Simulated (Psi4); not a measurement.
**A workflow on LiH (SMILES [LiH])**

Wanted: a structure relaxation (B3LYP-D4/6-311G**), then the harmonic vibrations, then a single-point energy (MP2-F12/cc-pVDZ-F12), then the vertical excitations (TD-B3LYP/6-311G**) of LiH. 

The calculation is run with Psi4 1.11.

**Experimental background.**

Huber and Herzberg, Constants of Diatomic Molecules quotes, for the gas: bond length 1.5957 Å; harmonic wavenumber 1405.65 cm⁻¹.

How close the calculation comes is told below.

**1. The molecule**

LiH has 2 atoms, charge 0, and is taken as a singlet. As SMILES, `[LiH]`. The bond length is the measured one. The run starts from this shape.

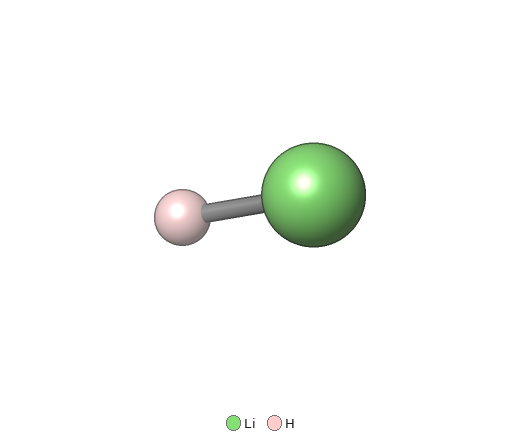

Viewed from a chosen angle; lithium green, hydrogen pink.

**2. A structure relaxation at B3LYP-D4/6-311G(d,p) (density fitting) (run 1)**

File calc.dat:

```
memory 1600 mb

molecule system {
  0 1
  Li
  H 1 R2

  R2 = 1.5957
  symmetry c1
}

set basis 6-311G**
set geom_maxiter 60

result, w = optimize("b3lyp-d4", return_wfn=True)
```

On the command line:

```
$ psi4 -i calc.dat -o calc.out -n 1
```

calc.out:

```text
[...]
  Running in c1 symmetry.
[...]
  Nuclear repulsion =    0.994881012727956
[...]
  Multiplicity = 1
[...]
  Nalpha       = 2
  Nbeta        = 2
[...]
    Number of basis functions: 24
[...]
   @DF-RKS iter   1:    -8.04120185424187   -1.52765e-01   8.10939e-03 DIIS/ADIIS
[...]
   @DF-RKS iter   5:    -8.08693468923314   -7.44294e-13   1.57311e-09 DIIS
[...]
    Orbital Energies [Eh]
    ---------------------
    Doubly Occupied:
       1A     -1.999952     2A     -0.195574
    Virtual:
       3A     -0.050378     4A     -0.006249     5A     -0.006249
       6A      0.048416     7A      0.060264     8A      0.082387
       9A      0.082387    10A      0.145206    11A      0.373906
      12A      0.424728    13A      0.424728    14A      0.451532
      15A      0.451532    16A      0.464716    17A      0.464716
      18A      0.472812    19A      0.684703    20A      1.590812
      21A      1.590812    22A      1.837697    23A      2.541327
      24A      3.535075
[...]
  @DF-RKS Final Energy:    -8.08693468923314
   => Energetics <=
    Nuclear Repulsion Energy =              0.9975006795863985
    One-Electron Energy =                 -12.4638286890324288
    Two-Electron Energy =                   5.1926222900300480
    DFT Exchange-Correlation Energy =      -1.8125346518631020
    Empirical Dispersion Energy =          -0.0006943179540553
    VV10 Nonlocal Energy =                  0.0000000000000000
    Total Energy =                         -8.0869346892331393
[...]
 Multipole Moments:
 ------------------------------------------------------------------------------------
     Multipole            Electronic (a.u.)      Nuclear  (a.u.)        Total (a.u.)
 ------------------------------------------------------------------------------------
 L = 1.  Multiply by 2.5417464519 to convert [e a0] to [Debye]
 Dipole X            :         -0.0000000            0.0000000           -0.0000000
 Dipole Y            :          0.0000000            0.0000000            0.0000000
 Dipole Z            :         -3.7401131            1.4964921           -2.2436210
 Magnitude           :                                                    2.2436210
[...]
  -Total Gradient:
     Atom            X                  Y                   Z
    ------   -----------------  -----------------  -----------------
       1       -0.000000000000    -0.000000000000     0.000000001136
       2       -0.000000000000     0.000000000000    -0.000002248918
[...]
    Final optimized geometry and variables:
    Molecular point group: c1
    Full point group: C_inf_v
    Geometry (in Angstrom), charge = 0, multiplicity = 1:
    LI
    H             1          R2
    R2        =    1.5915093238
    Psi4 run time: 0:00:03.45
[...]
```

Standard output:

```text
Optimizer: Optimization complete!
```

Wall time 4.5 s (1 thread of Intel Xeon 6975P-C (Granite Rapids), shared host); peak memory 0.25 GiB.

Step by step:

```
step  energy from the first frame kept (eV)  largest force (eV/Å)
   0                                 0.0000                0.0268
   1                                -0.0001                0.0077
   2                                -0.0001                0.0001
```

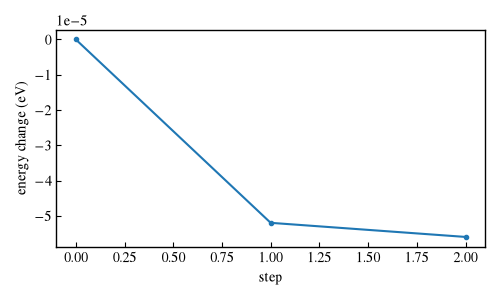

Energy along the run.

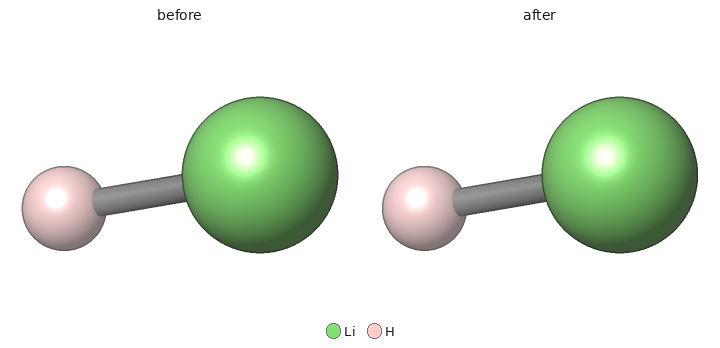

Before and after, at one scale.

After the run. Bond lengths: Li1–H2 1.592 Å.

**3. The harmonic vibrations at B3LYP-D4/6-311G(d,p) (density fitting) (run 2)**

File hli.xyz:

```xyz
2
HLi
Li     0.000000     0.000000     0.000526
H      0.000000     0.000000     1.592036
```

File calc.py:

```python
import psi4

psi4.set_memory(1600000000)
psi4.set_num_threads(1)
psi4.core.set_output_file('run.log', False)

with open('hli.xyz') as f:
    atoms = ''.join(f.readlines()[2:])
mol = psi4.geometry('0 1\n' + atoms + '')

psi4.set_options(dict(basis='6-311G**', t=400.0, rotational_symmetry_number=1))

energy_value, wavefunction = psi4.frequencies("b3lyp-d4", return_wfn=True)
print(f'b3lyp-d4 energy: {energy_value:.10f} Eh')
print('wavenumbers / cm^-1:', wavefunction.frequencies().np.round(1))
for k in ('ZPVE', 'ENTHALPY', 'GIBBS FREE ENERGY'):
    print(f'{k}: {psi4.variable(k):.8f} Eh')
```

On the command line:

```
$ python calc.py
```

run.log, cut to the lines that bear on the results:

```text
[...]
  Running in c2v symmetry.
[...]
  Nuclear repulsion =    0.997500255738261
[...]
  Multiplicity = 1
[...]
  Nalpha       = 2
  Nbeta        = 2
[...]
    Number of basis functions: 24
[...]
   @DF-RKS iter   1:    -8.04118207830127   -1.52692e-01   1.31364e-02 ADIIS/DIIS
[...]
  Running in cs symmetry.
[...]
   @DF-RKS iter   8:    -8.08693468923168   -4.59366e-12   8.76725e-09 DIIS
[...]
  @DF-RKS Final Energy:    -8.08693468923168
   => Energetics <=
    Nuclear Repulsion Energy =              0.9974986914664083
    One-Electron Energy =                 -12.4638246490204168
    Two-Electron Energy =                   5.1926200018590984
    DFT Exchange-Correlation Energy =      -1.8125344162059442
    Empirical Dispersion Energy =          -0.0006943173308291
    VV10 Nonlocal Energy =                  0.0000000000000000
    Total Energy =                         -8.0869346892316845
[...]
 Multipole Moments:
 ------------------------------------------------------------------------------------
     Multipole            Electronic (a.u.)      Nuclear  (a.u.)        Total (a.u.)
 ------------------------------------------------------------------------------------
 L = 1.  Multiply by 2.5417464519 to convert [e a0] to [Debye]
 Dipole X            :          0.0000000            0.0000000            0.0000000
 Dipole Y            :         -0.0066237            0.0026503           -0.0039734
 Dipole Z            :         -3.7401125            1.4964927           -2.2436198
 Magnitude           :                                                    2.2436233
[...]
  -Total Gradient:
     Atom            X                  Y                   Z
    ------   -----------------  -----------------  -----------------
       1        0.000000000000    -0.000000000702    -0.000000396148
       2        0.000000000000    -0.000000003279    -0.000001851499
[...]
  ==> Harmonic Vibrational Analysis <==
[...]
  Freq [cm^-1]                1409.4408
[...]
  IR activ [km/mol]            165.0294
[...]
  Total E_0, Enthalpy at 0 [K]                                                           -8.08372375 [Eh]
[...]
  Total H, Enthalpy at  400.00 [K]                                                       -8.07924960 [Eh]
[...]
  Total G, Gibbs energy at  400.00 [K]                                                   -8.10658752 [Eh]
[...]
```

On the terminal:

```text
b3lyp-d4 energy: -8.0869346892 Eh
wavenumbers / cm^-1: [1409.4]
ZPVE: 0.00321094 Eh
ENTHALPY: -8.07924960 Eh
GIBBS FREE ENERGY: -8.10658752 Eh
```

Run time: 5.7 s. Hardware: 1 thread of Intel Xeon 6975P-C (Granite Rapids), shared host; peak memory 0.25 GiB.

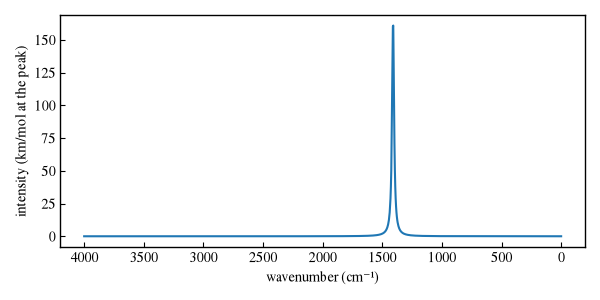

Harmonic infrared spectrum, unscaled, lines broadened by 10 cm⁻¹.

**4. A single-point energy at MP2-F12/cc-pVDZ-F12 (density fitting, density fitting for correlation) (run 3)**

File hli.in:

```
memory 1600 MB

molecule {
  0 1
  Li     0.000000     0.000000     0.000526
  H      0.000000     0.000000     1.592036
}

set {
  basis       cc-pVDZ-F12
  reference   rhf
  freeze_core true
}

energy_value, wavefunction = energy('mp2-f12', return_wfn=True)
```

On the command line:

```
$ psi4 -n 1 hli.in hli.out
```

hli.out:

```text
[...]
  Running in c2v symmetry.
[...]
  Nuclear repulsion =    0.997500255738261
[...]
  Multiplicity = 1
[...]
  Nalpha       = 2
  Nbeta        = 2
[...]
    Number of basis functions: 39
[...]
   @DF-RHF iter   1:    -7.97211871778675   -2.65785e-01   4.97541e-03 DIIS/ADIIS
[...]
   @DF-RHF iter   8:    -7.98669796822138   -9.15179e-12   6.84754e-09 DIIS
[...]
    Orbital Energies [Eh]
    ---------------------
    Doubly Occupied:
       1A1    -2.446257     2A1    -0.301835
    Virtual:
       3A1    -0.006978     1B1     0.016834     1B2     0.016834
       4A1     0.025958     5A1     0.030337     2B1     0.054245
       2B2     0.054245     6A1     0.100706     3B1     0.150390
       3B2     0.150390     7A1     0.160720     8A1     0.185336
       1A2     0.195922     9A1     0.195922     4B2     0.202577
       4B1     0.202577    10A1     0.316511     5B1     0.443858
       5B2     0.443858    11A1     0.456261    12A1     0.503004
       6B2     0.603740     6B1     0.603740    13A1     0.604541
[...]
  @DF-RHF Final Energy:    -7.98669796822138
   => Energetics <=
    Nuclear Repulsion Energy =              0.9975002557382612
    One-Electron Energy =                 -12.4722134022214028
    Two-Electron Energy =                   3.4880151782617652
    Total Energy =                         -7.9866979682213763
[...]
 Multipole Moments:
 ------------------------------------------------------------------------------------
     Multipole            Electronic (a.u.)      Nuclear  (a.u.)        Total (a.u.)
 ------------------------------------------------------------------------------------
 L = 1.  Multiply by 2.5417464519 to convert [e a0] to [Debye]
 Dipole X            :          0.0000000            0.0000000            0.0000000
 Dipole Y            :          0.0000000            0.0000000            0.0000000
 Dipole Z            :         -3.8456763            1.4964927           -2.3491836
 Magnitude           :                                                    2.3491836
[...]
```

Run time: 1.9 s. Hardware: 1 thread of Intel Xeon 6975P-C (Granite Rapids), shared host; peak memory 0.28 GiB.

**5. The excited states at TD-B3LYP/6-311G(d,p) (density fitting, save jk yes) (run 4)**

File hli.inp:

```
memory 1.6 GB

molecule mol {
  Li
  H 1 1.59151
  units angstrom
  symmetry c1
}

set basis 6-311G**
set save_jk true

from psi4.driver.procrouting.response.scf_response import tdscf_excitations
e, wfn = energy('b3lyp', return_wfn=True)
states = tdscf_excitations(wfn, states=6, tda=False)
print_variables()
```

On the command line:

```
$ psi4 hli.inp hli.out -n 1
```

hli.out, cut to the lines that bear on the results:

```text
[...]
  Running in c1 symmetry.
[...]
  Nuclear repulsion =    0.997500255738262
[...]
  Multiplicity = 1
[...]
  Nalpha       = 2
  Nbeta        = 2
[...]
    Number of basis functions: 24
[...]
   @DF-RKS iter   1:    -8.04048776047991   -1.52692e-01   8.11852e-03 DIIS/ADIIS
[...]
   @DF-RKS iter   6:    -8.08624036968808   -2.71210e-08   7.26327e-07 DIIS
[...]
  @DF-RKS Final Energy:    -8.08624036968808
   => Energetics <=
    Nuclear Repulsion Energy =              0.9975002557382616
    One-Electron Energy =                 -12.4638243723944377
    Two-Electron Energy =                   5.1926167789481728
    DFT Exchange-Correlation Energy =      -1.8125330319800714
    Empirical Dispersion Energy =           0.0000000000000000
    VV10 Nonlocal Energy =                  0.0000000000000000
    Total Energy =                         -8.0862403696880758
[...]
 Multipole Moments:
 ------------------------------------------------------------------------------------
     Multipole            Electronic (a.u.)      Nuclear  (a.u.)        Total (a.u.)
 ------------------------------------------------------------------------------------
 L = 1.  Multiply by 2.5417464519 to convert [e a0] to [Debye]
 Dipole X            :         -0.0000000            0.0000000           -0.0000000
 Dipole Y            :          0.0000000            0.0000000            0.0000000
 Dipole Z            :         -3.7401100            1.4964927           -2.2436172
 Magnitude           :                                                    2.2436172
[...]
**********                               WARNING                                **********
**********       The names of excited state variables changed between 1.5       **********
[...]
**********                               WARNING                                **********
**********  Length-gauge rotatory strengths are **NOT** gauge-origin invariant  **********
[...]
                                    Excitation Energy         Total Energy        Oscillator Strength             Rotatory Strength
[...]
Excited State    1 (1 A):   0.11887 au   383.31 nm f = 0.0682
[...]
Excited State    3 (1 A):   0.15813 au   288.13 nm f = 0.2017
[...]
Excited State    4 (1 A):   0.22320 au   204.14 nm f = 0.0140
[...]
Excited State    5 (1 A):   0.22834 au   199.54 nm f = 0.0132
[...]
Excited State    6 (1 A):   0.24433 au   186.48 nm f = 0.0178
[...]
```

It took 2.2 s on 1 thread of Intel Xeon 6975P-C (Granite Rapids), shared host; peak memory 0.23 GiB.

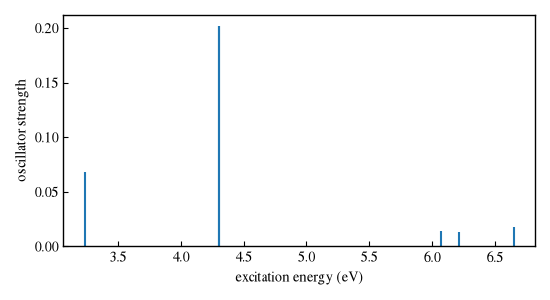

Vertical excitations as sticks.

The roots found:

```
excited state  energy (eV)  strength  label
            1        3.235    0.0682    A 1
            2        4.303    0.2017    A 1
            3        4.303    0.2017    A 1
            4        6.074    0.0140    A 1
            5        6.214    0.0132    A 1
            6        6.649    0.0178    A 1
```

**6. What came out**

```
                                                                        quantity             value
                               run 1, B3LYP-D4/6-311G**: total energy at the end       -8.08693 Eh
                                         run 1, B3LYP-D4/6-311G**: dipole moment            5.70 D
                                           run 1, B3LYP-D4/6-311G**: HOMO energy          -5.32 eV
                                           run 1, B3LYP-D4/6-311G**: LUMO energy          -1.37 eV
                                         run 1, B3LYP-D4/6-311G**: HOMO–LUMO gap           3.95 eV
                                           run 1, B3LYP-D4/6-311G**: bond length           1.592 Å
                                     run 1, B3LYP-D4/6-311G**: dispersion energy      -1.82 kJ/mol
                                   run 2, B3LYP-D4/6-311G**: harmonic wavenumber         1409 cm⁻¹
                                     run 2, B3LYP-D4/6-311G**: zero-point energy        8.4 kJ/mol
run 2, B3LYP-D4/6-311G**: ideal-gas entropy at 400 K (symmetry number 1 as used)  42.9 cal/(mol K)
                                        run 3, MP2-F12/cc-pVDZ-F12: total energy       -8.01701 Eh
                 run 3, MP2-F12/cc-pVDZ-F12: HOMO energy (Hartree–Fock orbitals)          -8.21 eV
                 run 3, MP2-F12/cc-pVDZ-F12: LUMO energy (Hartree–Fock orbitals)          -0.19 eV
               run 3, MP2-F12/cc-pVDZ-F12: HOMO–LUMO gap (Hartree–Fock orbitals)           8.02 eV
          run 3, MP2-F12/cc-pVDZ-F12: correlation energy (1 core orbital frozen)         -30.0 mEh
                     run 4, TD-B3LYP/6-311G**: ground-state or mean-field energy       -8.08624 Eh
               run 4, TD-B3LYP/6-311G**: dipole moment (B3LYP Kohn–Sham density)            5.70 D
                run 4, TD-B3LYP/6-311G**: HOMO energy (B3LYP Kohn–Sham orbitals)          -5.32 eV
                run 4, TD-B3LYP/6-311G**: LUMO energy (B3LYP Kohn–Sham orbitals)          -1.37 eV
              run 4, TD-B3LYP/6-311G**: HOMO–LUMO gap (B3LYP Kohn–Sham orbitals)           3.95 eV
                              run 4, TD-B3LYP/6-311G**: lowest excitation energy           3.23 eV
```

**Reading.** The optimisation (run 1, B3LYP-D4/6-311G**) took 3 steps and changed the energy by -0.000 eV. The one mode (run 2, B3LYP-D4/6-311G**) is real, so the shape is a minimum at this level. At B3LYP-D4/6-311G**: The measured harmonic wavenumber is 1406 cm⁻¹ (Huber and Herzberg, Constants of Diatomic Molecules); the computed value is 4 cm⁻¹ (0.3 %) too high. The brightest of the 6 transitions from the ground state lies at 4.30 eV (288 nm, f = 0.403, degenerate roots summed); the lowest, at 3.23 eV, has f = 0.068. Roots above 5.3 eV lie over the negative of the HOMO energy, where those of Rydberg kind are poorly described; valence roots are less touched.
